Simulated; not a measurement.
# Geometry relaxation, with input and output: Ga15CoN16 (charge +1) (part 1 of 4)

The run: geometry relaxation of Ga15CoN16 (defect cell, 32 atoms in the cell, total charge +1). Method and program: DFT PBE, scalar-relativistic, plane waves, PAW, spin-polarised.

The structure derives from a Materials Project entry. It belongs to a series of runs on one base structure; here: Co on a Ga site (a), charge +1, atoms relaxed at the host's cell. Figures and captions count atoms from 1; the log counts them from 0 in places.

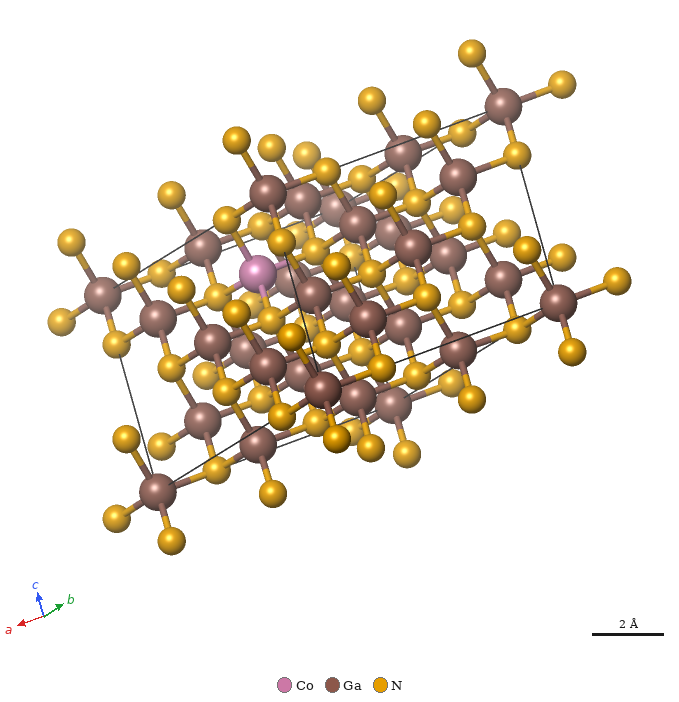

**Figure 1.** The structure as given in the input (ball-and-stick view of the cell of the calculation, seen at an oblique angle; bonded neighbours outside the cell are drawn too). An atom can appear more than once, as a periodic image.

### Summary

- outcome: converged
- electrons treated: 291
- free energy: −68036.3324 eV
- Fermi energy: 9.354 eV
- gap on the k-point mesh: 0.16 eV
- net moment of the cell: 5.00 μB
- integrated absolute moment: 5.03 μB
- final volume: 376.41 Å³
- largest force (length of the vector) at the end: 0.003 eV/Å
- hardware: 4 threads of Arm Neoverse V1, 24 GiB of memory available, shared host
- wall time: 3 min (CPU time 12 min)
- peak memory: 1.7 GiB

The cell is charged and computed with a neutralising background, so its energy and pressure depend on the cell and aren't those of a real crystal. So coarse a mesh can miss the band edges, so the true gap of this method can be much smaller, or zero. Semilocal DFT without U tends to delocalise the d electrons of such compounds and to underestimate the gap. The k-point mesh is coarse for a cell of this size, so the results may not be converged.

### Input
```yaml
crystal:
  lattice:
    - [-4.5484769843, -4.5484769843, 4.5484769843]
    - [4.5484769843, 4.5484769843, 4.5484769843]
    - [-4.5484769843, 4.5484769843, -4.5484769843]
  atoms:
    - { symbol: Co, position: [0.7467813876, 0.4916569886, 0.738711274], spin: 3.0 }
    - { symbol: Ga, position: [-0.0006603327, 0.4982418409, 0.4987763959] }
    - { symbol: Ga, position: [0.7491790201, 0.7483391797, 0.4988320021] }
    - { symbol: Ga, position: [0.2491784906, 0.4982422394, 0.2481210434] }
    - { symbol: Ga, position: [-0.0017579925, 0.7473073334, 0.2468505104] }
    - { symbol: Ga, position: [0.7491072233, -0.001817908, 0.248070207] }
    - { symbol: Ga, position: [0.4998411129, 0.4982050225, -0.0017229193] }
    - { symbol: Ga, position: [0.2484983651, 0.7475437449, -0.0026513141] }
    - { symbol: Ga, position: [-0.0014957681, -0.0022866589, -0.0026228221] }
    - { symbol: Ga, position: [0.7491109867, 0.2489322254, -0.0017964821] }
    - { symbol: Ga, position: [0.5001091012, 0.7479290384, 0.7481506761] }
    - { symbol: Ga, position: [0.2491401153, -0.0017569836, 0.7480877692] }
    - { symbol: Ga, position: [-0.0011643226, 0.2492376043, 0.7481155481] }
    - { symbol: Ga, position: [0.4990113395, -0.0012330252, 0.4979752569] }
    - { symbol: Ga, position: [0.2497223091, 0.2480984063, 0.4980087893] }
    - { symbol: Ga, position: [0.4995133721, 0.2485761154, 0.2494386976] }
    - { symbol: "N", position: [-0.0023277217, 0.7454519784, -0.0076060988] }
    - { symbol: "N", position: [0.2496968129, 0.7482800538, 0.7480883275] }
    - { symbol: "N", position: [-0.0008054724, -0.0012029292, 0.7480712175] }
    - { symbol: "N", position: [0.4990279816, 0.7482265685, 0.4980350727] }
    - { symbol: "N", position: [0.2486043493, -0.0023306148, 0.4975974724] }
    - { symbol: "N", position: [-0.0008184054, 0.24808188, 0.4980228436] }
    - { symbol: "N", position: [0.7492042771, 0.7483309043, 0.2482552669] }
    - { symbol: "N", position: [0.4990658116, -0.0019113327, 0.2478859121] }
    - { symbol: "N", position: [0.2490865565, 0.2482161176, 0.2479615468] }
    - { symbol: "N", position: [-0.0007408638, 0.4982788172, 0.2481989268] }
    - { symbol: "N", position: [0.7491030805, -0.0016736306, -0.0018438781] }
    - { symbol: "N", position: [0.4991100711, 0.2481811172, -0.0013614647] }
    - { symbol: "N", position: [0.2491963815, 0.4981819211, -0.0018566905] }
    - { symbol: "N", position: [0.7425581303, 0.2455444598, 0.7468576186] }
    - { symbol: "N", position: [0.4990023072, 0.4907287721, 0.7444608337] }
    - { symbol: "N", position: [0.7514530704, 0.5006340079, 0.4997672687] }
  host:
    lattice:
      - [0.0, 2.2742384922, 2.2742384922]
      - [2.2742384922, 0.0, 2.2742384922]
      - [2.2742384922, 2.2742384922, 0.0]
    atoms:
      - { symbol: Ga, position: [0.0, 0.0, 0.0] }
      - { symbol: "N", position: [0.75, 0.75, 0.75] }
total_charge: 1
basis:
  ecutwfc: 420
  xc_grid: 2
kpoints:
  mp_grid: { grid: [2, 2, 2], shift: [0.5, 0.5, 0.5] }
hamiltonian:
  xc: pbe
scf:
  occupations: { method: gaussian, width: 0.01 }
output:
  forces: true
  stress: false
  eigenvalues: true
  populations: true
  charged_corrections:
    defect_position: [0.75, 0.5, 0.75]
    epsilon: [[10.9988, 0.0, 0.0], [0.0, 10.9988, 0.0], [0.0, 0.0, 10.9988]]
  write_density: true
  write_potential: true
  elf: true
  volumetric_format: npy
magnetization:
  spin_polarized: true
relax:
  adjacent_minimum: "off"
  f_tol: 0.025
  max_steps: 45
```

Launched with:
```bash
dft run input.yaml --threads 4 --pin off --max-ram 10240MiB --backend cpu --events-out ev --progress --plain --runs-dir out
```

### Log
```
Engine: dft, aarch64-unknown-linux-gnu
Pseudopotentials: kind: paw
Pseudopotential: Co, paw, valence charge 17, recommended cutoff 420 eV (normal), Co.paw
Pseudopotential: Ga, paw, valence charge 13, recommended cutoff 420 eV (normal), Ga.paw
Pseudopotential: N, paw, valence charge 5, recommended cutoff 420 eV (normal), N.paw
Functional definition: PBE
  parameter kappa = 0.804
  parameter beta = 0.06672455060314922
  exchange = pbe_x(kappa = kappa, mu = beta*pi^2/3)
  correlation = pbe_c(beta = beta)
Crystal: 32 atoms, lattice volume = 376.407 Å³
Basis set: ecut = 420 eV, 7395 PW (Γ), exchange–correlation on 108×108×108 points (8 copies of the dense FFT grid, shifted against one another)
Bands: 179, of which v1, the nominal top of the filled ones, is band 146 counted from 1 (145 counted from 0)
Symmetry: 1 space group operations
Space group: P1 (ITA 1), of the structure as read, at distance tolerance 7.2e-5 Å
Magnetic group: BNS 1.1 (UNI 1), of the structure as read, at distance tolerance 7.2e-5 Å
k-points: 4 of 8 (time reversal used)
Non-local potential: Co, projectors of the file, l = 0: 3, l = 1: 2, l = 2: 3, l = 3: 1
Non-local potential: Ga, projectors of the file, l = 0: 2, l = 1: 2, l = 2: 3, l = 3: 1
Non-local potential: N, projectors of the file, l = 0: 2, l = 1: 2, l = 2: 1
PAW form: soft (Blöchl's): semilocal exchange-correlation on the pseudo side does not see the compensation charge
PAW one-centre angular grid: Co, 590 points (default); XC on 64 Gauss nodes
PAW one-centre angular grid: Ga, 590 points (default); XC on 64 Gauss nodes
PAW one-centre angular grid: N, 110 points (default); XC on 64 Gauss nodes
Initial density: superposition of atomic densities (chi_scale 0.1, normalization cell, long waves kept (reshape's long-wave potential 0.01 eV rms))
Starting moments: Σ|m| = 3 μB on 1 of 32 sites
Initial wavefunctions: pseudopotential atomic-orbital guess
Functional: x = pbe(κ = 0.804, μ = 0.2195149727645171), c = pbe(β = 0.06672455060314922)
SCF iter   1: F=—  HF=-68046.584554 eV  |F-HF|=—  |Δ(HF+E_count)|=         —  Δρ=5.72e-2 (↑5.72e-2 ↓5.36e-2)  dr2=3.73e1  dr2_m=9.78e-1  M=4.846 μB ∫|m|=4.846 μB  β_m=0.30  ethr=3.10e-3  ⟨swp⟩=5.1  Hψ=4491  notcnv=0  defer=59
Mixer restart at iter 1: flushing history
preconditioner: auto → Resta (q_TF=auto, 2.614 Å⁻¹)  ε∞=4.9  [insulator: Δε(μ)=0.010 eV  Ē_g=16.272 eV  σ=0.010 eV  W_gap=0.51  n_scr=134 (ndim 8)  ℏωp=32.2 eV  f_vac=0.000  D(μ)=29.11/eV (n_scr^D=320)  ε∞_Penn≈4.9]
spin=Collinear: Resta preconditioning applied to the charge; magnetization (m = ρ↑ − ρ↓) channel mixes plain (no charge-response kernel on spin).
SCF iter   2: F=—  HF=-68038.918585 eV  |F-HF|=—  |Δ(HF+E_count)|=    7.67e0  Δρ=3.40e-2 (↑3.40e-2 ↓3.00e-2)  dr2=1.13e1  dr2_m=3.00e-1  M=4.859 μB ∫|m|=4.859 μB  β_m=0.46  ethr=3.10e-3  ⟨swp⟩=2.0  Hψ=1984  notcnv=0  defer=232
SCF iter   3: F=—  HF=-68036.308133 eV  |F-HF|=—  |Δ(HF+E_count)|=    2.61e0  Δρ=1.21e-2 (↑1.09e-2 ↓1.21e-2)  dr2=1.16e0  dr2_m=3.68e-2  M=4.989 μB ∫|m|=4.997 μB  β_m=0.59  ethr=3.10e-3  ⟨swp⟩=2.5  Hψ=1861  notcnv=0  defer=232
SCF iter   4: F=—  HF=-68036.171307 eV  |F-HF|=—  |Δ(HF+E_count)|=   1.37e-1  Δρ=1.08e-2 (↑4.97e-3 ↓1.08e-2)  dr2=6.94e-1  dr2_m=4.30e-2  M=4.993 μB ∫|m|=5.013 μB  β_m=0.52  ethr=3.99e-4  ⟨swp⟩=2.5  Hψ=2866  notcnv=0  defer=232
SCF iter   5: F=—  HF=-68036.158478 eV  |F-HF|=—  |Δ(HF+E_count)|=   1.28e-2  Δρ=2.13e-3 (↑2.13e-3 ↓1.90e-3)  dr2=3.30e-2  dr2_m=3.72e-3  M=5.000 μB ∫|m|=5.034 μB  β_m=0.76  ethr=2.39e-4  ⟨swp⟩=2.5  Hψ=2650  notcnv=0  defer=232
SCF iter   6: F=—  HF=-68036.183066 eV  |F-HF|=—  |Δ(HF+E_count)|=         —  Δρ=1.03e-3 (↑8.50e-4 ↓1.03e-3)  dr2=7.16e-3  dr2_m=4.16e-4  M=5.000 μB ∫|m|=5.040 μB  β_m=0.76  ethr=1.13e-5  ⟨swp⟩=2.6  Hψ=2869  notcnv=0  defer=232
Mixer restart at iter 6: flushing history
SCF iter   7: F=—  HF=-68036.184904 eV  |F-HF|=—  |Δ(HF+E_count)|=   1.84e-3  Δρ=4.40e-4 (↑4.09e-4 ↓4.40e-4)  dr2=2.29e-3  dr2_m=6.66e-6  M=5.000 μB ∫|m|=5.039 μB  β_m=0.62  ethr=2.46e-6  ⟨swp⟩=2.0  Hψ=2600  notcnv=0  defer=232
SCF iter   8: F=—  HF=-68036.183145 eV  |F-HF|=—  |Δ(HF+E_count)|=   1.76e-3  Δρ=2.96e-4 (↑1.59e-4 ↓2.96e-4)  dr2=5.49e-4  dr2_m=4.74e-5  M=5.000 μB ∫|m|=5.040 μB  β_m=0.78  ethr=7.86e-7  ⟨swp⟩=2.0  Hψ=2620  notcnv=0  defer=232
SCF iter   9: F=—  HF=-68036.183535 eV  |F-HF|=—  |Δ(HF+E_count)|=   3.90e-4  Δρ=4.91e-4 (↑2.06e-4 ↓4.91e-4)  dr2=1.20e-3  dr2_m=8.05e-5  M=5.000 μB ∫|m|=5.039 μB  β_m=0.78  ethr=1.89e-7  ⟨swp⟩=2.0  Hψ=2628  notcnv=0  defer=232
SCF iter  10: F=—  HF=-68036.183481 eV  |F-HF|=—  |Δ(HF+E_count)|=   5.41e-5  Δρ=1.18e-4 (↑2.94e-5 ↓1.18e-4)  dr2=6.55e-5  dr2_m=8.77e-6  M=5.000 μB ∫|m|=5.040 μB  β_m=0.89  ethr=1.89e-7  ⟨swp⟩=2.0  Hψ=2616  notcnv=0  defer=232
SCF iter  11: F=—  HF=-68036.183498 eV  |F-HF|=—  |Δ(HF+E_count)|=   1.74e-5  Δρ=7.28e-5 (↑2.81e-5 ↓7.28e-5)  dr2=3.06e-5  dr2_m=2.08e-6  M=5.000 μB ∫|m|=5.040 μB  β_m=0.87  ethr=2.25e-8  ⟨swp⟩=2.0  Hψ=1704  notcnv=0  defer=232
SCF iter  12: F=—  HF=-68036.183496 eV  |F-HF|=—  |Δ(HF+E_count)|=   1.72e-6  Δρ=3.37e-5 (↑5.38e-6 ↓3.37e-5)  dr2=4.41e-6  dr2_m=9.43e-7  M=5.000 μB ∫|m|=5.040 μB  β_m=0.83  ethr=1.05e-8  ⟨swp⟩=2.0  Hψ=2575  notcnv=0  defer=232
SCF iter  13: F=-68036.183486 eV  HF=-68036.183497 eV  |F-HF|=1.14e-5  |Δ(HF+E_count)|=   1.03e-6  Δρ=5.65e-5 (↑4.17e-6 ↓5.65e-5)  dr2=1.31e-5  dr2_m=2.44e-6  M=5.000 μB ∫|m|=5.040 μB  ethr=1.51e-9  ⟨swp⟩=16.8  Hψ=11406  notcnv=0
SCF 1 converged in 13 iterations: F = -68036.183486 eV  dr2 = 1.31e-5
  greatest PAW one-centre occupation: 1.001 electrons in one spin orbital (limit 2), on the Co atom at site 0 (counted from 0), in its partial waves of l = 1
relax step   1: F+E_penalty+E_count = -68036.18348594 eV  Δ(F+E_penalty+E_count) = +0.000e0 eV  max|allowed force component| = 9.874e-1 eV/Å  Δτ_max = 0.0000 Å  (13 SCF iters, dr2 threshold 1.56e-5 eV, accepted)
Initial density: handed on by an earlier stage of this run
Starting moments: Σ|m| = 3 μB on 1 of 32 sites; this step starts from the density that it was given
Initial wavefunctions: those handed on with the density
iter 1 solved again at ethr=5.35e-6 eV; its pass at ethr=3.10e-3 eV (dr2=1.56e-2 eV) is discarded
SCF iter   1: F=—  HF=-68036.284962 eV  |F-HF|=—  |Δ(HF+E_count)|=         —  Δρ=2.72e-3 (↑2.05e-3 ↓2.72e-3)  dr2=1.61e-2  dr2_m=1.17e-2  M=5.000 μB ∫|m|=5.040 μB  β_m=0.65  ethr=5.35e-6  ⟨swp⟩=2.0  Hψ=3771  notcnv=0  defer=232
preconditioner: auto → Resta (q_TF=auto, 2.614 Å⁻¹)  ε∞=5.2  [insulator: Δε(μ)=0.132 eV  Ē_g=15.731 eV  σ=0.010 eV  W_gap=1.00  n_scr=134 (ndim 8)  ℏωp=32.2 eV  f_vac=0.003  D(μ)=0.00/eV (n_scr^D=0)  ε∞_Penn≈5.2]
spin=Collinear: Resta preconditioning applied to the charge; magnetization (m = ρ↑ − ρ↓) channel mixes plain (no charge-response kernel on spin).
SCF iter   2: F=—  HF=-68036.287264 eV  |F-HF|=—  |Δ(HF+E_count)|=   2.30e-3  Δρ=9.24e-4 (↑8.93e-4 ↓9.24e-4)  dr2=2.68e-3  dr2_m=1.59e-3  M=5.000 μB ∫|m|=5.038 μB  β_m=0.60  ethr=5.35e-6  ⟨swp⟩=2.5  Hψ=2652  notcnv=0  defer=232
SCF iter   3: F=—  HF=-68036.288343 eV  |F-HF|=—  |Δ(HF+E_count)|=   1.08e-3  Δρ=2.84e-4 (↑2.84e-4 ↓2.77e-4)  dr2=4.62e-4  dr2_m=8.48e-5  M=5.000 μB ∫|m|=5.037 μB  β_m=0.57  ethr=9.21e-7  ⟨swp⟩=2.5  Hψ=2652  notcnv=0  defer=232
SCF iter   4: F=—  HF=-68036.288255 eV  |F-HF|=—  |Δ(HF+E_count)|=   8.79e-5  Δρ=1.50e-4 (↑6.98e-5 ↓1.50e-4)  dr2=1.26e-4  dr2_m=1.86e-5  M=5.000 μB ∫|m|=5.037 μB  β_m=0.78  ethr=1.59e-7  ⟨swp⟩=2.0  Hψ=2616  notcnv=0  defer=232
SCF iter   5: F=—  HF=-68036.288310 eV  |F-HF|=—  |Δ(HF+E_count)|=   5.56e-5  Δρ=5.19e-5 (↑4.85e-5 ↓5.19e-5)  dr2=2.97e-5  dr2_m=3.24e-6  M=5.000 μB ∫|m|=5.037 μB  β_m=0.78  ethr=4.34e-8  ⟨swp⟩=2.0  Hψ=2616  notcnv=0  defer=232
SCF iter   6: F=-68036.288297 eV  HF=-68036.288308 eV  |F-HF|=1.04e-5  |Δ(HF+E_count)|=   2.54e-6  Δρ=4.41e-5 (↑1.20e-5 ↓4.41e-5)  dr2=1.12e-5  dr2_m=1.79e-6  M=5.000 μB ∫|m|=5.037 μB  ethr=1.02e-8  ⟨swp⟩=15.5  Hψ=12299  notcnv=0
SCF 2 converged in 6 iterations: F = -68036.288297 eV  dr2 = 1.12e-5
relax step   2: F+E_penalty+E_count = -68036.28829749 eV  Δ(F+E_penalty+E_count) = -1.048e-1 eV  max|allowed force component| = 5.054e-1 eV/Å  Δτ_max = 0.0379 Å  (6 SCF iters, dr2 threshold 6.09e-5 eV, accepted)
SCF iter   1: F=—  HF=-68036.334545 eV  |F-HF|=—  |Δ(HF+E_count)|=         —  Δρ=2.61e-3 (↑1.77e-3 ↓2.61e-3)  dr2=2.25e-2  dr2_m=7.98e-3  M=5.000 μB ∫|m|=5.037 μB  β_m=0.65  ethr=4.38e-5  ⟨swp⟩=3.0  Hψ=2916  notcnv=0  defer=232
preconditioner: auto → Resta (q_TF=auto, 2.614 Å⁻¹)  ε∞=5.2  [insulator: Δε(μ)=0.166 eV  Ē_g=15.731 eV  σ=0.010 eV  W_gap=1.00  n_scr=134 (ndim 8)  ℏωp=32.2 eV  f_vac=0.003  D(μ)=0.00/eV (n_scr^D=0)  ε∞_Penn≈5.2]
spin=Collinear: Resta preconditioning applied to the charge; magnetization (m = ρ↑ − ρ↓) channel mixes plain (no charge-response kernel on spin).
SCF iter   2: F=—  HF=-68036.329941 eV  |F-HF|=—  |Δ(HF+E_count)|=   4.60e-3  Δρ=1.05e-3 (↑1.05e-3 ↓7.70e-4)  dr2=4.26e-3  dr2_m=1.02e-3  M=5.000 μB ∫|m|=5.035 μB  β_m=0.51  ethr=7.71e-6  ⟨swp⟩=2.5  Hψ=2868  notcnv=0  defer=232
SCF iter   3: F=—  HF=-68036.331019 eV  |F-HF|=—  |Δ(HF+E_count)|=   1.08e-3  Δρ=3.88e-4 (↑3.39e-4 ↓3.88e-4)  dr2=8.06e-4  dr2_m=2.28e-4  M=5.000 μB ∫|m|=5.035 μB  β_m=0.58  ethr=1.46e-6  ⟨swp⟩=2.5  Hψ=2648  notcnv=0  defer=232
SCF iter   4: F=—  HF=-68036.331684 eV  |F-HF|=—  |Δ(HF+E_count)|=   6.65e-4  Δρ=2.90e-4 (↑9.17e-5 ↓2.90e-4)  dr2=4.85e-4  dr2_m=7.61e-5  M=5.000 μB ∫|m|=5.034 μB  β_m=0.79  ethr=2.77e-7  ⟨swp⟩=2.0  Hψ=2547  notcnv=0  defer=232
SCF iter   5: F=—  HF=-68036.332121 eV  |F-HF|=—  |Δ(HF+E_count)|=   4.38e-4  Δρ=9.00e-5 (↑9.00e-5 ↓7.09e-5)  dr2=7.12e-5  dr2_m=7.44e-6  M=5.000 μB ∫|m|=5.034 μB  β_m=0.79  ethr=1.67e-7  ⟨swp⟩=2.5  Hψ=2675  notcnv=0  defer=232
SCF iter   6: F=—  HF=-68036.332103 eV  |F-HF|=—  |Δ(HF+E_count)|=   1.80e-5  Δρ=4.24e-5 (↑3.70e-5 ↓4.24e-5)  dr2=1.39e-5  dr2_m=1.27e-7  M=5.000 μB ∫|m|=5.034 μB  β_m=0.79  ethr=2.45e-8  ⟨swp⟩=2.0  Hψ=2557  notcnv=0  defer=232
SCF iter   7: F=—  HF=-68036.332106 eV  |F-HF|=—  |Δ(HF+E_count)|=   2.56e-6  Δρ=2.66e-5 (↑1.58e-5 ↓2.66e-5)  dr2=3.89e-6  dr2_m=1.45e-7  M=5.000 μB ∫|m|=5.034 μB  β_m=0.89  ethr=4.76e-9  ⟨swp⟩=2.0  Hψ=2596  notcnv=0  defer=232
SCF iter   8: F=-68036.332095 eV  HF=-68036.332109 eV  |F-HF|=1.31e-5  |Δ(HF+E_count)|=   2.57e-6  Δρ=5.96e-5 (↑6.46e-6 ↓5.96e-5)  dr2=1.47e-5  dr2_m=2.66e-6  M=5.000 μB ∫|m|=5.034 μB  ethr=1.34e-9  ⟨swp⟩=15.8  Hψ=12004  notcnv=0
SCF 3 converged in 8 iterations: F = -68036.332095 eV  dr2 = 1.47e-5
relax step   3: F+E_penalty+E_count = -68036.33209543 eV  Δ(F+E_penalty+E_count) = -4.380e-2 eV  max|allowed force component| = 3.402e-2 eV/Å  Δτ_max = 0.0308 Å  (8 SCF iters, dr2 threshold 1.60e-5 eV, accepted)
SCF iter   1: F=—  HF=-68036.332586 eV  |F-HF|=—  |Δ(HF+E_count)|=         —  Δρ=2.41e-4 (↑1.32e-4 ↓2.41e-4)  dr2=2.25e-4  dr2_m=4.51e-5  M=5.000 μB ∫|m|=5.034 μB  β_m=0.65  ethr=7.12e-7  ⟨swp⟩=2.0  Hψ=2874  notcnv=0  defer=232
preconditioner: auto → Resta (q_TF=auto, 2.614 Å⁻¹)  ε∞=5.2  [insulator: Δε(μ)=0.153 eV  Ē_g=15.730 eV  σ=0.010 eV  W_gap=1.00  n_scr=134 (ndim 8)  ℏωp=32.2 eV  f_vac=0.003  D(μ)=0.00/eV (n_scr^D=0)  ε∞_Penn≈5.2]
spin=Collinear: Resta preconditioning applied to the charge; magnetization (m = ρ↑ − ρ↓) channel mixes plain (no charge-response kernel on spin).
SCF iter   2: F=—  HF=-68036.332390 eV  |F-HF|=—  |Δ(HF+E_count)|=   1.96e-4  Δρ=1.21e-4 (↑1.21e-4 ↓7.99e-5)  dr2=6.48e-5  dr2_m=4.36e-6  M=5.000 μB ∫|m|=5.034 μB  β_m=0.43  ethr=7.73e-8  ⟨swp⟩=2.0  Hψ=2832  notcnv=0  defer=232
SCF iter   3: F=—  HF=-68036.332406 eV  |F-HF|=—  |Δ(HF+E_count)|=   1.67e-5  Δρ=4.55e-5 (↑4.55e-5 ↓3.72e-5)  dr2=1.22e-5  dr2_m=1.75e-6  M=5.000 μB ∫|m|=5.034 μB  β_m=0.57  ethr=2.23e-8  ⟨swp⟩=2.0  Hψ=2616  notcnv=0  defer=232
SCF iter   4: F=—  HF=-68036.332427 eV  |F-HF|=—  |Δ(HF+E_count)|=   2.05e-5  Δρ=4.59e-5 (↑1.17e-5 ↓4.59e-5)  dr2=1.19e-5  dr2_m=1.70e-6  M=5.000 μB ∫|m|=5.034 μB  β_m=0.78  ethr=4.19e-9  ⟨swp⟩=2.0  Hψ=2593  notcnv=0  defer=232
SCF iter   5: F=—  HF=-68036.332441 eV  |F-HF|=—  |Δ(HF+E_count)|=   1.44e-5  Δρ=1.31e-5 (↑1.31e-5 ↓1.20e-5)  dr2=9.46e-7  dr2_m=7.44e-9  M=5.000 μB ∫|m|=5.034 μB  β_m=0.89  ethr=4.08e-9  ⟨swp⟩=2.6  Hψ=2664  notcnv=0  defer=232
SCF iter   6: F=—  HF=-68036.332442 eV  |F-HF|=—  |Δ(HF+E_count)|=   3.85e-7  Δρ=5.63e-6 (↑5.63e-6 ↓5.15e-6)  dr2=3.31e-7  dr2_m=9.01e-10  M=5.000 μB ∫|m|=5.034 μB  β_m=0.80  ethr=3.25e-10  ⟨swp⟩=2.0  Hψ=2596  notcnv=0  defer=232
SCF iter   7: F=—  HF=-68036.332442 eV  |F-HF|=—  |Δ(HF+E_count)|=   4.61e-8  Δρ=1.02e-6 (↑1.02e-6 ↓9.46e-7)  dr2=1.21e-8  dr2_m=1.77e-10  M=5.000 μB ∫|m|=5.034 μB  β_m=0.82  ethr=1.14e-10  ⟨swp⟩=2.0  Hψ=2596  notcnv=0  defer=232
SCF iter   8: F=-68036.332442 eV  HF=-68036.332442 eV  |F-HF|=3.38e-8  |Δ(HF+E_count)|=   1.38e-9  Δρ=3.02e-6 (↑4.16e-7 ↓3.02e-6)  dr2=3.77e-8  dr2_m=7.54e-9  M=5.000 μB ∫|m|=5.034 μB  ethr=4.17e-12  ⟨swp⟩=9.9  Hψ=8890  notcnv=0
SCF 4 converged in 8 iterations: F = -68036.332442 eV  dr2 = 3.77e-8
relax step   4: F+E_penalty+E_count = -68036.33244151 eV  Δ(F+E_penalty+E_count) = -3.461e-4 eV  max|allowed force component| = 2.068e-3 eV/Å  Δτ_max = 0.0034 Å  (8 SCF iters, accepted)
```
